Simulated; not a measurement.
# How the atoms sit in TiS₃

TiS₃, monoclinic, space group P2₁/m (No. 11), with a = 4.903 Å, b = 3.365 Å, c = 8.857 Å and β = 97.0°. The picture shows the structure after relaxing cell and atoms with PBEsol.

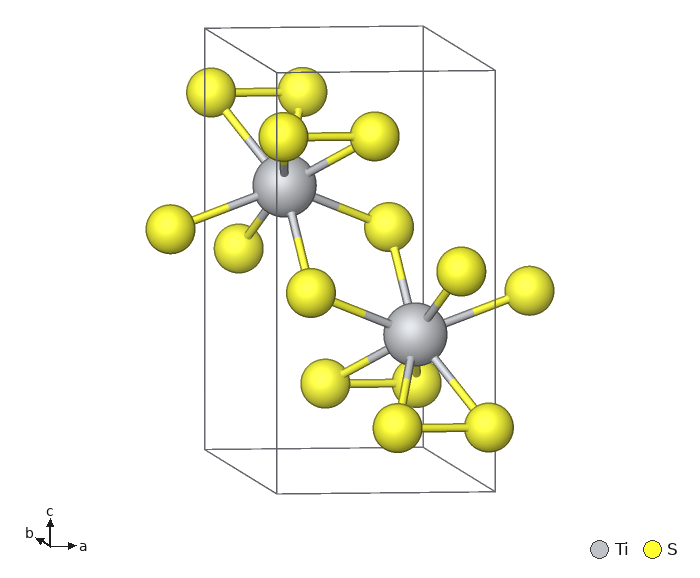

The frame is the conventional cell. Atoms beyond the cell are drawn where they complete the neighbours of those inside.

Around each Ti lie eight S, six at 2.45–2.47 Å and two at 2.61 Å. The bonds drawn link the atoms into layers; none run from one layer to the next.

The conventional cell holds 2 formula units in 145.1 Å³, which makes a density of 3.30 g/cm³.

Run time: 20 s on 8 threads of AMD EPYC 7B13 (Zen 3), shared host (cell relaxation, PBEsol, TiS3, 8 atoms, k-mesh 6×10×4, cutoff 420 eV).
